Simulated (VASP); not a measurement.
# Counting the atoms in a cell of V

V (space group Im3̄m, No. 229), with a = 2.985 Å. Cell and atoms were relaxed with r²SCAN in VASP.

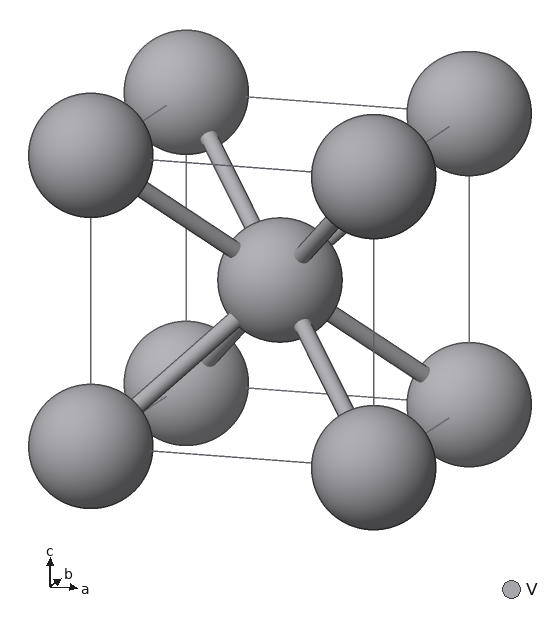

An atom on a face belongs half to this cell, one on an edge a quarter and one at a corner an eighth, since the neighbouring cells share it. That gives:

| element | place | drawn | share of each | atoms |
| --- | --- | --- | --- | --- |
| V | at a corner | 8 | 1/8 | 1 |
| V | inside | 1 | 1 | 1 |

So the cell holds 2 V.

Its volume is 26.59 Å³ and the atoms in it weigh 101.88 u, so the density is 101.88 × 1.6605 / 26.59 = 6.36 g/cm³.

The run (VASP, cell relaxation, r2SCAN, spin-polarised, V, 1 atom, k-mesh 20×20×20, cutoff 450 eV) took 1.8 min on 4 MPI ranks of Intel Xeon 6975P-C (Granite Rapids), shared host.
